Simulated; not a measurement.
## Wannier-function calculation of RbScS₂

System: RbScS₂ (R-3m, 4 atoms in the cell).
Method: maximally localised Wannier functions of r2SCAN bands, plane waves, PAW, no spin polarisation.

The structure derives from an entry of the Crystallography Open Database. The geometry comes from this level: r2SCAN. It belongs to a series of runs on one base structure; here: metal d and anion p.

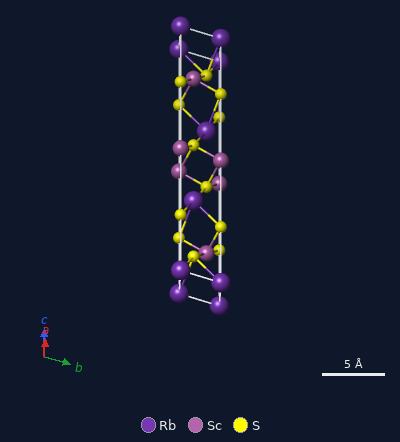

**Figure 1.** The input geometry (ball-and-stick view of the cell 3 times as large as that of the calculation, set on its symmetry axes, seen at an oblique angle). An atom can appear more than once, as a periodic image.

Results in brief

- outcome: converged
- space group (tolerance 0.01 Å): R-3m (166)
- electrons treated: 32
- free energy: −7238.2139 eV
- total spread of the Wannier functions: 25.492 Å²
- Fermi energy: 6.054 eV
- gap on the k-point mesh: 2.13 eV
- hardware: 4 threads of Arm Neoverse V2, 24 GiB of memory available, shared host
- wall time: 11 s (CPU time 41 s)
- peak memory: 0.75 GiB

Input
```yaml
crystal:
  lattice:
    - [1.9254751227, 1.1116735804, 7.5841335575]
    - [-1.9254751227, 1.1116735804, 7.5841335575]
    - [0.0, -2.2233471608, 7.5841335575]
  atoms:
    - { symbol: Rb, position: [0.0, 0.0, 0.0] }
    - { symbol: Sc, position: [0.5, 0.5, 0.5] }
    - { symbol: S, position: [0.227776743, 0.227776743, 0.227776743] }
    - { symbol: S, position: [0.772223257, 0.772223257, 0.772223257] }
kpoints:
  mp_grid: { grid: [6, 6, 6] }
  band_path:
    path:
      - [[0.0, 0.0, 0.0], [0.5, 0.5, 0.5], [0.8190097603515, 0.1809902396485, 0.5]]
      - [[0.5, -0.1809902396485, 0.1809902396485], [0.5, 2.803785112382e-17, -5.261688748371e-17], [0.0, 0.0, 0.0], [0.3404951198242, -0.3404951198242, -6.720757620622e-19]]
      - [[0.6595048801758, 5.682477773893e-17, 0.3404951198242], [0.5, -5.730302921644e-17, 0.5], [0.0, 0.0, 0.0]]
    npoints: 10
hamiltonian:
  xc: r2scan
scf:
  occupations: { method: fixed }
  n_extra_bands: 6
output:
  forces: false
  stress: false
  eigenvalues: true
  wannier:
    kmesh: [6, 6, 6]
    projections: [{ species: Sc, l: d, shell: 3 }, { species: S, l: p, shell: 3 }]
    minimise: true
    write_hr: true
    conv_tol: 1.0e-08
    max_iter: 3000
  write_density: true
  write_potential: true
  elf: true
  volumetric_format: npy
```

File wannier.win
```
! dft wannier90 interface
! projections by site (counted from 0) and shell: 1 3D, 2 3P, 3 3P
! states of the run's bands (counted from 1): 11-19, combinations of 20-22
! their least projectability: 0.5087
num_bands = 11
num_wann  = 11
num_iter  = 2000
conv_tol = 1e-8
conv_window = 5
guiding_centres = true
write_hr = true

begin unit_cell_cart
Ang
       1.9254751226924027       1.1116735804043862             7.5841335575
      -1.9254751226924027       1.1116735804043862             7.5841335575
                      0.0      -2.2233471608087725             7.5841335575
end unit_cell_cart

begin atoms_frac
Rb                       0.0                      0.0                      0.0
Sc                       0.5                      0.5                      0.5
S                0.227776743              0.227776743              0.227776743
S                0.772223257              0.772223257              0.772223257
end atoms_frac

mp_grid = 6 6 6
```

Command:
```bash
dft run input.yaml --threads 4 --pin off --max-ram 3686MiB --backend cpu --events-out ev --progress --plain --runs-dir out
```

Log
```
basis.fft_grid_basis auto: the FFT boxes are laid along the combinations [[1, -1, 0], [0, 1, 0], [0, -1, 1]] of the cell's own vectors, 3.851, 7.903 and 3.851 Å long. The dense box has 30×60×30 points. Along the cell's own vectors, as sized, it would have 60×60×60, 4.00 times as many. Of the 12 symmetry operations that the crystal satisfies within crystal.symmetry.tolerance (time reversal apart; of a slab, those that keep its plane) the dense box along the cell's own vectors carries 12, and the one as laid loses 8 of those. basis.fft_grid_basis: typed keeps the cell's own vectors: state it where this run's energies or levels are differenced outside the engine with another run's, or held beside a run that keeps those vectors. Those combinations have planes normal to reciprocal vector 3, as the cell's own vectors have. Each planar average written beside output.write_density, output.write_potential has a row for each plane of the box: 30. The volumetric files lie along those combinations, not along the cell's own vectors: a cube or XSF file states them, and fields.json those of NumPy files.
scf.n_extra_bands = 6 over 16 filled bands (N_el = 32.0): the run solves 22 bands
Engine: dft, aarch64-unknown-linux-gnu
Pseudopotentials: kind: paw
Pseudopotential: Rb, paw, valence charge 9, recommended cutoff 500 eV (meta_gga), Rb.paw
Pseudopotential: Sc, paw, valence charge 11, recommended cutoff 500 eV (meta_gga), Sc.paw
Pseudopotential: S, paw, valence charge 6, recommended cutoff 500 eV (meta_gga), S.paw
Functional definition: r2SCAN
  parameter k0 = 0.174
  parameter k1 = 0.065
  parameter a1 = 4.9479
  exchange = r2scan_x(k0 = k0, k1 = k1, a1 = a1)
  correlation = r2scan_c
Crystal: 4 atoms, lattice volume = 97.403 Å³
Basis set: ecut = 500 eV, 2457 PW (Γ), FFT grids on a1−a2, a2, −a2+a3, exchange–correlation on 120×240×120 points (64 copies of the dense FFT grid, shifted against one another)
Bands: 22, of which v1, the nominal top of the filled ones, is band 16 counted from 1 (15 counted from 0)
Symmetry: 12 space group operations
Space group: R-3m (ITA 166), of the structure as read, at distance tolerance 4.6e-5 Å
k-points: 32 of 216
Non-local potential: Rb, projectors of the file, l = 0: 3, l = 1: 2, l = 2: 2
Non-local potential: Sc, projectors of the file, l = 0: 3, l = 1: 2, l = 2: 3, l = 3: 1
Non-local potential: S, projectors of the file, l = 0: 2, l = 1: 2, l = 2: 2
PAW form: soft (Blöchl's): semilocal exchange-correlation on the pseudo side does not see the compensation charge
PAW frozen core: Rb, regenerated for the run's functional (the file was generated under x = pbe(κ = 0.804, μ = 0.2195149727645171), c = pbe(β = 0.06672455060314922))
PAW frozen core: Sc, regenerated for the run's functional (the file was generated under x = pbe(κ = 0.804, μ = 0.2195149727645171), c = pbe(β = 0.06672455060314922))
PAW frozen core: S, regenerated for the run's functional (the file was generated under x = pbe(κ = 0.804, μ = 0.2195149727645171), c = pbe(β = 0.06672455060314922))
PAW one-centre angular grid: Rb, 302 points (default); XC on 160 Gauss nodes
PAW one-centre angular grid: Sc, 590 points (default); XC on 160 Gauss nodes
PAW one-centre angular grid: S, 302 points (default); XC on 160 Gauss nodes
Initial density: superposition of atomic densities (neutral atoms: chi_scale 0, normalization atom), corrected by the library's trained network
Initial wavefunctions: pseudopotential atomic-orbital guess
Functional: x = r2scan, c = r2scan; τ floored in thin density (d = 2e-4 eV/Å³)
SCF iter   1: F=—  HF=-7238.170354 eV  |F-HF|=—  |Δ(HF+E_count)|=         —  Δρ=7.67e-3  dr2=7.66e-2  dr2_τ=1.85e-2  ethr=1.77e-3  ⟨swp⟩=4.8  Hψ=3172  notcnv=0  defer=112
preconditioner: auto → Resta (q_TF=auto, 2.266 Å⁻¹)  ε∞=3.9  [insulator: Δε(μ)=2.267 eV  Ē_g=10.387 eV  n_scr=22 (ndim 8)  ℏωp=17.6 eV  f_vac=0.016  ε∞_Penn≈3.9]
SCF iter   2: F=—  HF=-7238.213466 eV  |F-HF|=—  |Δ(HF+E_count)|=   4.31e-2  Δρ=2.72e-3  dr2=4.14e-3  dr2_τ=9.34e-4  ethr=2.39e-4  ⟨swp⟩=3.2  Hψ=1548  notcnv=0  defer=116
SCF iter   3: F=—  HF=-7238.213733 eV  |F-HF|=—  |Δ(HF+E_count)|=   2.67e-4  Δρ=1.25e-3  dr2=7.95e-4  dr2_τ=6.85e-5  ethr=1.29e-5  ⟨swp⟩=2.6  Hψ=1067  notcnv=0  defer=127
SCF iter   4: F=—  HF=-7238.213916 eV  |F-HF|=—  |Δ(HF+E_count)|=   1.84e-4  Δρ=1.17e-4  dr2=1.40e-5  dr2_τ=1.33e-6  ethr=2.48e-6  ⟨swp⟩=3.0  Hψ=1193  notcnv=0  defer=128
SCF iter   5: F=—  HF=-7238.213921 eV  |F-HF|=—  |Δ(HF+E_count)|=   4.18e-6  Δρ=2.22e-5  dr2=5.42e-7  dr2_τ=7.07e-8  ethr=4.37e-8  ⟨swp⟩=3.0  Hψ=1199  notcnv=0  defer=61
SCF iter   6: F=-7238.213921 eV  HF=-7238.213921 eV  |F-HF|=1.15e-8  |Δ(HF+E_count)|=   2.06e-7  Δρ=5.17e-6  dr2=3.80e-8  dr2_τ=2.07e-9  ethr=3.13e-10  ⟨swp⟩=9.2  Hψ=3227  notcnv=0
SCF 1 converged in 6 iterations: F = -7238.213921 eV  dr2 = 3.80e-8
  greatest PAW one-centre occupation: 0.998 electrons in one spin orbital (limit 2), on the Sc atom at site 1 (counted from 0), in its partial waves of l = 0
```

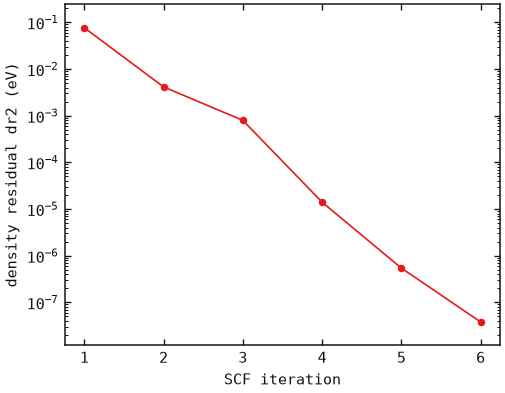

**Figure 2.** Convergence of the self-consistent field: density residual dr2 against the SCF iteration. The residual falls at every step.

```
NSCF: frozen V_eff on 73 k-points
NSCF: frozen V_eff on 35 k-points
the Wannier pass solved 35 of the 216 points of its mesh, and has the states at the others by symmetry: states obtained by the crystal's operations at points that were solved too leave a residual of 2.34e-13 eV (read by the count's bands and the next), within 8.33e-6 eV
NSCF: frozen V_eff on 35 k-points
the Wannier pass solved 35 of the 216 points of its mesh, and has the states at the others by symmetry: states obtained by the crystal's operations at points that were solved too leave a residual of 4.33e-13 eV (read by the count's bands and the next), within 8.33e-6 eV
SCF converged after 6 iterations
Free energy (F): -7238.213921 eV
Harris-Foulkes:  -7238.213921 eV  (|F-HF|=1.15e-8)
Internal energy: -7238.213921 eV  (E = F + TS)
E sigma→0 (E₀):  -7238.213921 eV
Fermi energy:    6.054420 eV
--- Per-component energies (eV) ---
  E_band       = -267.250434
  E_kinetic    = 670.265893
  E_local      = -1787.973221  (includes V_loc(G=0)·N_el)
  E_nonlocal   = 306.760729
  E_hartree    = 585.470585
  E_xc         = -412.281181
  E_vxc        = -486.474301  (∫ρ·V_xc dr)
  E_paw        = -4816.541182  (= ΣΔE_a)
  E_vpaw       = -167.067632  (= ΣTr[D̂ρ^β])
  E_aug_tail   = 0.000006  (compensation charges beyond the density's cutoff)
  E_vtau       = 26.294220  (kinetic-family band-sum trace: ∫τ·v_τ [+ j·A + Jᵃ·Aᵃ] dr)
  E_ewald      = -1783.310597
  E_core_change = -0.604953  (= ΣΔE_core)
  E_smearing   = -0.000000  (= −TS)
  E_closure    = 0.000000  (closes the sum)
  Σ components = -7238.213921   (vs F -7238.213921, Δ=0.00e0)
--- Band table (eV; the first three rows and the last of 32) ---
  k-point 0: bands = ["-44.9862", "-22.6150", "-22.5453", "-22.5453", "-21.1721", "-6.3302", "-5.9586", "-4.4239", "-4.4239", "-3.9867", "2.7345", "4.2950", "4.2950", "5.7255", "6.0544", "6.0544", "8.9144", "8.9144", "9.0606", "10.1349", "10.8042", "10.8042"]
  k-point 1: bands = ["-44.9849", "-22.6110", "-22.5643", "-22.5494", "-21.1499", "-6.1865", "-5.8411", "-4.6053", "-4.4729", "-4.0779", "3.0376", "3.9047", "4.3564", "4.9545", "5.6781", "5.7293", "8.8578", "9.3233", "9.4568", "10.3666", "10.7731", "10.8619"]
  k-point 2: bands = ["-44.9824", "-22.6053", "-22.5998", "-22.5577", "-21.1049", "-5.9082", "-5.6292", "-4.8309", "-4.5686", "-4.2802", "3.1103", "3.3709", "4.0925", "4.4796", "5.1260", "5.2903", "8.6125", "9.7501", "9.8795", "10.4856", "10.9621", "11.1792"]
  k-point 31: bands = ["-44.9861", "-22.6151", "-22.5453", "-22.5453", "-21.1719", "-6.6108", "-5.4097", "-4.4240", "-4.4240", "-4.3200", "3.2429", "4.3276", "4.3276", "4.9004", "5.9727", "5.9727", "8.9316", "8.9316", "9.4370", "10.2748", "11.0572", "11.0572"]
Wannier search: line search 1 of at most 3000: gauge-dependent spread (as the search counts it) 1.3680219 Å², largest recent change 2.0e-1 Å² and fall left 2.3e-4 Å² against conv_tol 1.0e-8 Å², 0 stops escaped
```

File v_z.tsv
```
# z_ang	v_es[eV]	v_tot[eV]
# format = dft-planar-average/11
# xc	r2scan
# density_cutoff_ev	2000
# datasets	Rb=:simpson_from_first_knot:soft:shift=0	Sc=:simpson_from_first_knot:soft:shift=0	S=:simpson_from_first_knot:soft:shift=0
# lattice	1.925475123	1.111673580	7.584133558
# lattice	-1.925475123	1.111673580	7.584133558
# lattice	0.000000000	-2.223347161	7.584133558
# sites	4
# site	37	0.000000000	0.000000000	0.000000000
# site	21	0.000000000	0.000000000	11.376200336
# site	16	0.000000000	0.000000000	5.182467721
# site	16	0.000000000	0.000000000	17.569932952
0.000000	5.640794e-1	-9.977116e0
0.263444	6.400368e-1	-9.866026e0
0.526888	9.045764e-1	-9.523843e0
0.790331	1.409299e0	-8.893827e0
1.053775	2.103558e0	-8.021907e0
1.317219	2.825782e0	-7.102146e0
1.580663	3.396824e0	-6.275196e0
1.844106	3.729637e0	-5.674706e0
2.107550	3.834860e0	-5.405051e0
2.370994	3.774585e0	-5.373707e0
2.634438	3.642518e0	-5.469663e0
2.897881	3.532683e0	-5.610325e0
3.161325	3.498885e0	-5.691676e0
3.424769	3.532325e0	-5.723064e0
3.688213	3.583824e0	-5.730297e0
3.951656	3.607874e0	-5.722381e0
4.215100	3.583824e0	-5.730297e0
4.478544	3.532325e0	-5.723064e0
4.741988	3.498885e0	-5.691676e0
5.005431	3.532683e0	-5.610325e0
5.268875	3.642518e0	-5.469663e0
5.532319	3.774585e0	-5.373707e0
5.795763	3.834860e0	-5.405051e0
6.059207	3.729637e0	-5.674706e0
6.322650	3.396824e0	-6.275196e0
6.586094	2.825782e0	-7.102146e0
6.849538	2.103558e0	-8.021907e0
7.112982	1.409299e0	-8.893827e0
7.376425	9.045764e-1	-9.523843e0
7.639869	6.400368e-1	-9.866026e0
```

File wannier.spreads.toml
```
omega_i_ang2 = 24.160668772189624
omega_d_ang2 = 0.005726677605871431
omega_od_ang2 = 1.3254838580265045
omega_total_ang2 = 25.491879307822
least_projectability = 0.5087119559870672
b_vectors_match_mmn = true
n_iter = 54
converged = true
rejected_fitted_steps = 0

[[wannier]]
r = [-0.00003083764053830746, 0.00002093702083469812, 11.376148499562186]
spread = 1.9655778749106503

[[wannier]]
r = [-0.00003103742888045529, -0.00002097794662008695, 11.37625246907001]
spread = 1.9657032484426509

[[wannier]]
r = [0.0000052677734446434905, -0.00000018234888460229976, 11.37620006978394]
spread = 1.9766658360564406

[[wannier]]
r = [0.016112471337011863, -0.019392078440628673, 17.544627026875418]
spread = 2.065808947714345

[[wannier]]
r = [0.016196443521832707, 0.01932047689462042, 5.207774047589927]
spread = 2.065811953273382

[[wannier]]
r = [-0.016385561428153037, -0.019280184581594313, 5.207794374488965]
spread = 2.0663282550444286

[[wannier]]
r = [-0.016301124041264624, 0.019350141561835656, 17.544605897023033]
spread = 2.066331202473066

[[wannier]]
r = [-0.0002421937670274161, -0.000005276034231697126, 5.367004778623978]
spread = 2.3214213108357242

[[wannier]]
r = [-0.00024278390628461088, 0.0000031623752327462355, 17.38539589314057]
spread = 2.321421336582034

[[wannier]]
r = [-0.000026604382692684374, -0.00000015858080904037362, 11.376200301666971]
spread = 3.3367584983683685

[[wannier]]
r = [-0.00004435028959057787, -0.0000001741364013003335, 11.376200341710366]
spread = 3.340050844118082

[[curvature_check]]
after_line_search = 21
omega_tilde_before_ang2 = 1.3347184892880986
krylov_steps = 43
lowest_ritz_value_ang2 = -0.01374136864656833
residual_ang2 = 2.780723241254112e-18
settled = true
first_negative_step = 4
curvature_along_ang2 = -0.013741367937360516
angle_rad = 0.8295130027849725
omega_tilde_after_ang2 = 1.3315880766053043
outcome = "escaped"

[[curvature_check]]
after_line_search = 31
omega_tilde_before_ang2 = 1.3312132273139623
krylov_steps = 42
lowest_ritz_value_ang2 = -2.4538550259703157e-5
residual_ang2 = 3.0519292229109586e-14
settled = true
first_negative_step = 17
curvature_along_ang2 = -2.453855025970313e-5
angle_rad = 0.11460186703394545
omega_tilde_after_ang2 = 1.3312128294972165
outcome = "escaped"

[[curvature_check]]
after_line_search = 54
omega_tilde_before_ang2 = 1.331210535632376
krylov_steps = 44
lowest_ritz_value_ang2 = 4.4172590267194804e-7
residual_ang2 = 2.4694969600078256e-15
settled = true
outcome = "no-negative-curvature"
```

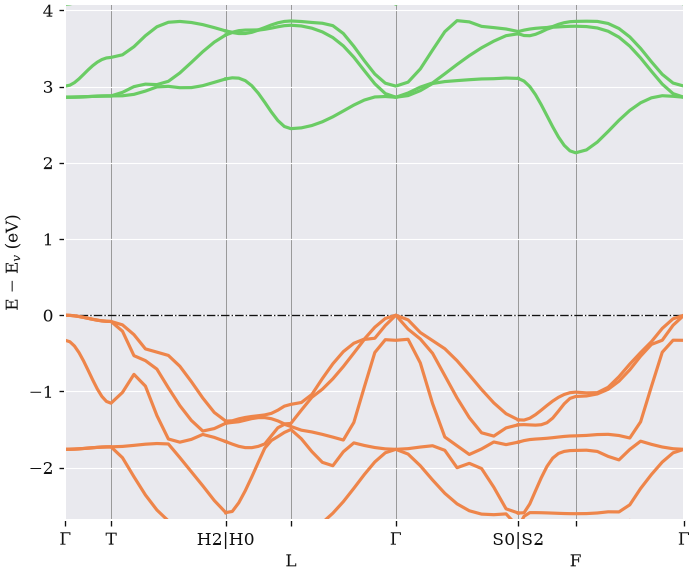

**Figure 3.** Band structure along Γ–T–H2|H0–L–Γ–S0|S2–F–Γ, with energies from the valence-band top. There is a gap of 2.13 eV on this path, indirect, from Γ to F.

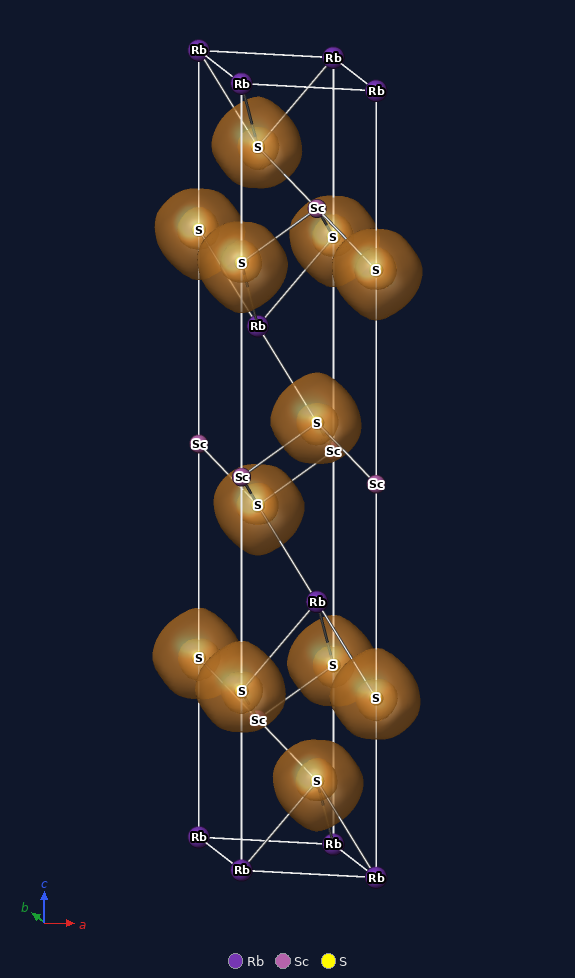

**Figure 4.** Isosurface of the ELF at 0.75 (orange), seen slightly off an axis. Only the valence region is drawn (cores and ρ < 0.01 e/Å³ removed). Sticks mark near contacts. The outline is the cell set on symmetry axes. Along the contacts the grid gives the following. Sc–S (2.62 Å): the ELF is about 0.50 at the midpoint. Rb–S (3.27 Å): the ELF peaks at about 0.85 in the valence shell of S, 0.9 Å from its nucleus, and drops to about 0.05 between the two atoms, as expected for two separate closed shells. In a PAW calculation such maps are meaningful between the atoms, not at the nuclei.

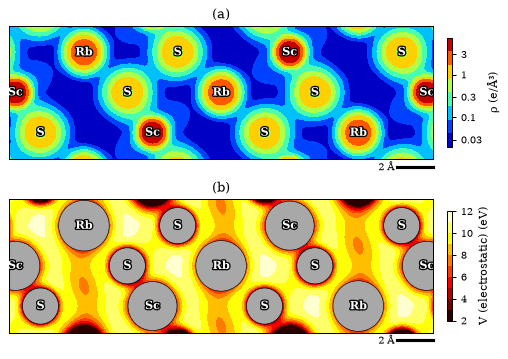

**Figure 5.** (a) valence pseudo-density; (b) electrostatic potential (local pseudopotential plus Hartree) felt by an electron on the (110) plane of the conventional cell. Grey discs, where drawn, cover atomic cores. Atoms in the plane: Rb, Sc and S. Sc–S (2.62 Å): ρ is about 0.33 e/Å³ halfway. Rb–S (3.27 Å): ρ is about 0.1 e/Å³ halfway. Away from the nuclei the density in this plane falls to 0.01 e/Å³ at its lowest. Outside the cores the potential energy rises away from the atoms and is highest about 2.2 Å from the nearest atoms; outside the discs it spans about 9 eV, and its zero is arbitrary.

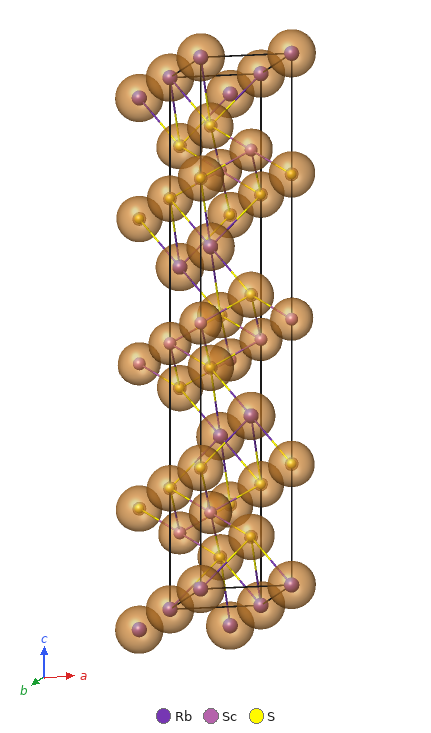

**Figure 6.** Isosurface of the valence pseudo-density at 0.6 e/Å³ (orange), seen at an oblique angle. Sticks mark near contacts. The outline is the cell set on symmetry axes. At this value the density breaks into separate islands; it holds about 60 % of the electrons treated as valence (semicore included). It is pinched off along the Sc–S (2.62 Å) and Rb–S (3.27 Å) contacts. On the grid the lowest density along these lines, outside the cores, is 0.3 e/Å³ (Sc–S, 2.62 Å) and 0.09 e/Å³ (Rb–S, 3.27 Å).
